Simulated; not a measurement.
# Zone-centre vibrations of KCrO₂

KCrO₂ (space group R3̄m, No. 166), a = 3.068 Å and c = 17.635 Å. Zone-centre modes computed with PBEsol+U by linear response, at the computed lattice constants. Each line is drawn with a width of 12 cm⁻¹, chosen for the plot; the lines are those of transverse modes, and the longitudinal ones of polar modes lie higher.

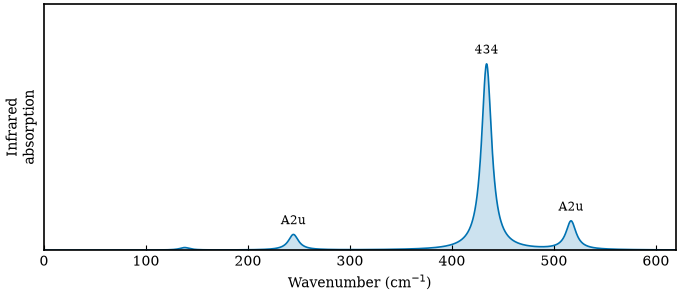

The primitive cell has four atoms, so there are 9 optical modes at the zone centre; they fall on six frequencies. The strongest infrared line is the one at 434.0 cm⁻¹.

```
frequency (cm⁻¹)  modes  infrared (strongest = 100)
           138.0      2                         1.3
           244.6      1                         8.4
           434.0      2                         100
           434.9      2                           0
           516.8      1                          15
           535.3      1                           0
```

The run is spin-polarised and ferromagnetic; other magnetic orders weren't compared here.

Run time: 4.2 min on 2 threads of Intel Xeon Platinum 8559C (Emerald Rapids), shared host (DFPT phonons, PBEsol+U, spin-polarised, KCrO2, 4 atoms, k-mesh 9×9×9, cutoff 420 eV).
